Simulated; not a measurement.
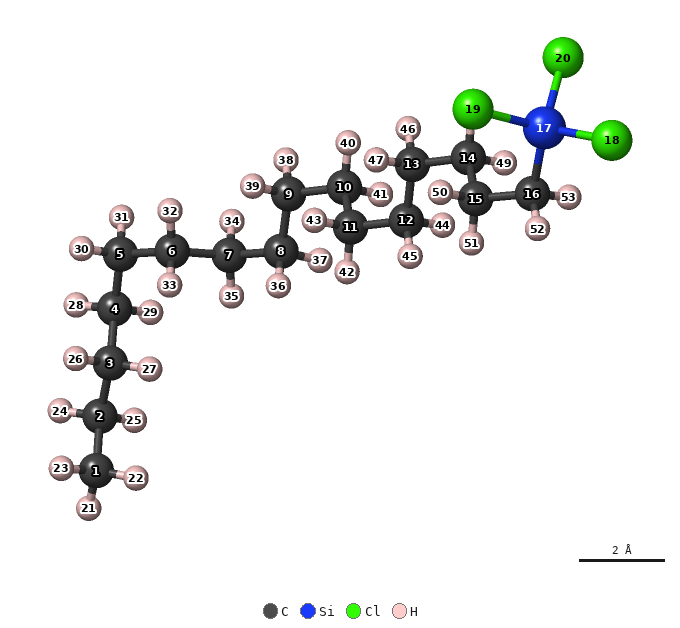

Figure 1. The input geometry (ball-and-stick view, seen at a tilt; atoms are numbered from 1 in the order of the input). Bond lengths as drawn: Cl–Si 2.07 Å, C–C 1.53 to 1.54 Å, C–H 1.11 Å and C–Si 1.87 Å.

# Run report: C16H33Cl3Si, single-point calculation

System: C16H33Cl3Si.
Method: RKS SPW92/def2-SVPD.

The geometry comes from this level: PBE-D4/def2-SVP.

### What the program printed
```
Functional definition: SPW92
  name "SPW92"
  cite "Dirac, Proc. Camb. Phil. Soc. 26, 376 (1930) doi:10.1017/S0305004100016108"
  cite "Slater, Phys. Rev. 81, 385 (1951) doi:10.1103/PhysRev.81.385"
  cite "Perdew & Wang, Phys. Rev. B 45, 13244 (1992) doi:10.1103/PhysRevB.45.13244"
  exchange = slater_x
  correlation = pw_c
these checks for a lower state are left out or cut short: starts
2306 factors; integrals over basis functions are off by at most 2.5e-1 eV
mean field evaluation 1: about -62190.8274 eV, gradient 1.4e2 eV
mean field evaluation 2: about -61998.4223 eV, gradient 2.8e2 eV
mean field evaluation 4: about -62241.5536 eV, gradient 1.9e1 eV
mean field evaluation 8: about -62242.5283 eV, gradient 2.3e-1 eV
mean field evaluation 16: about -62242.5274 eV, gradient 2.9e-4 eV
mean field -62242.52738070 eV, -2287.3706917402 hartree, gradient 4.5e-5 eV, S^2 0.000000; 0 other end points of the search recorded, 0 dependent functions left out
reference -62242.52749805 eV, -2287.3706960531 hartree; 97, 97 occupied and 592, 592 virtual orbitals, 2306 factors
Total energy: -62242.52749805 eV, -2287.3706960531 hartree
Checks for a lower state left out: starts
```

This output came from the following input.

### The input
```yaml
crystal:
  periodic: [false, false, false]
  atoms:
    - {symbol: C, position_ang: [-7.325671, 0.689798, 2.121537]}
    - {symbol: C, position_ang: [-7.155914, 0.079215, 0.728888]}
    - {symbol: C, position_ang: [-5.930727, 0.605143, -0.027068]}
    - {symbol: C, position_ang: [-5.749560, -0.013496, -1.417294]}
    - {symbol: C, position_ang: [-4.591389, 0.574606, -2.238766]}
    - {symbol: C, position_ang: [-3.194473, 0.458648, -1.608034]}
    - {symbol: C, position_ang: [-2.735072, -0.979761, -1.340003]}
    - {symbol: C, position_ang: [-1.331412, -1.100077, -0.729187]}
    - {symbol: C, position_ang: [-0.190854, -0.633347, -1.644642]}
    - {symbol: C, position_ang: [1.218587, -0.926208, -1.110119]}
    - {symbol: C, position_ang: [1.582782, -0.173148, 0.176303]}
    - {symbol: C, position_ang: [2.993339, -0.462225, 0.711046]}
    - {symbol: C, position_ang: [4.133755, 0.073825, -0.165031]}
    - {symbol: C, position_ang: [5.543983, -0.227900, 0.362020]}
    - {symbol: C, position_ang: [5.892614, 0.485319, 1.674454]}
    - {symbol: C, position_ang: [7.284649, 0.148998, 2.237342]}
    - {symbol: Si, position_ang: [8.766633, 0.787351, 1.283110]}
    - {symbol: Cl, position_ang: [10.454470, 0.675175, 2.480246]}
    - {symbol: Cl, position_ang: [8.467518, 2.767870, 0.745859]}
    - {symbol: Cl, position_ang: [9.157576, -0.291211, -0.445059]}
    - {symbol: H, position_ang: [-8.220231, 0.290580, 2.641929]}
    - {symbol: H, position_ang: [-6.444091, 0.480082, 2.763879]}
    - {symbol: H, position_ang: [-7.435938, 1.793673, 2.066877]}
    - {symbol: H, position_ang: [-8.069065, 0.271697, 0.121561]}
    - {symbol: H, position_ang: [-7.083207, -1.028754, 0.812239]}
    - {symbol: H, position_ang: [-6.005764, 1.713167, -0.124180]}
    - {symbol: H, position_ang: [-5.022371, 0.422358, 0.590492]}
    - {symbol: H, position_ang: [-6.692411, 0.116248, -1.993925]}
    - {symbol: H, position_ang: [-5.621556, -1.114532, -1.312267]}
    - {symbol: H, position_ang: [-4.803364, 1.649189, -2.436637]}
    - {symbol: H, position_ang: [-4.575547, 0.082615, -3.237136]}
    - {symbol: H, position_ang: [-2.467590, 0.961348, -2.281945]}
    - {symbol: H, position_ang: [-3.158371, 1.033887, -0.654961]}
    - {symbol: H, position_ang: [-2.773542, -1.558965, -2.291904]}
    - {symbol: H, position_ang: [-3.459481, -1.476625, -0.658408]}
    - {symbol: H, position_ang: [-1.306855, -0.532009, 0.227962]}
    - {symbol: H, position_ang: [-1.149043, -2.162846, -0.451874]}
    - {symbol: H, position_ang: [-0.309005, -1.125908, -2.635962]}
    - {symbol: H, position_ang: [-0.282493, 0.458792, -1.839583]}
    - {symbol: H, position_ang: [1.956737, -0.682311, -1.904751]}
    - {symbol: H, position_ang: [1.321963, -2.021432, -0.929053]}
    - {symbol: H, position_ang: [0.846181, -0.425332, 0.969206]}
    - {symbol: H, position_ang: [1.472558, 0.922458, 0.002278]}
    - {symbol: H, position_ang: [3.118591, -1.562632, 0.838302]}
    - {symbol: H, position_ang: [3.077901, -0.031415, 1.732388]}
    - {symbol: H, position_ang: [4.044963, -0.350176, -1.188249]}
    - {symbol: H, position_ang: [4.014662, 1.175307, -0.285715]}
    - {symbol: H, position_ang: [6.286515, 0.049350, -0.416710]}
    - {symbol: H, position_ang: [5.658906, -1.327526, 0.501813]}
    - {symbol: H, position_ang: [5.812835, 1.585283, 1.527727]}
    - {symbol: H, position_ang: [5.140704, 0.228799, 2.451393]}
    - {symbol: H, position_ang: [7.411874, 0.576931, 3.255988]}
    - {symbol: H, position_ang: [7.424691, -0.949875, 2.343617]}
basis:
  gaussian: {orbitals: def2-SVPD, fitting: {mean_field: def2-universal-jkfit}}
hamiltonian: {xc: {name: SPW92}}
scf: {omitted_lower_state_checks: [starts]}
```

Launch command:
```bash
dft run in.yaml --threads 2 --pin off --events-out ev --progress --plain --max-ram 22528MiB --backend cuda --devices 0, --max-vram 18GiB
```

### Summary

| quantity | value |
| --- | --- |
| outcome | converged |
| total energy | −62242.5275 eV |
| SCF solution under orbital rotations | stable |
| hardware | 2 CPU threads and a GPU, shared host |
| wall time | 4.6 s (CPU time 4.5 s) |
| peak memory | 1.1 GiB |

Hardware: one NVIDIA H100 GPU, with 2 threads of AMD EPYC 7R13. The machine and GPU were shared with other jobs. The program was a development build.
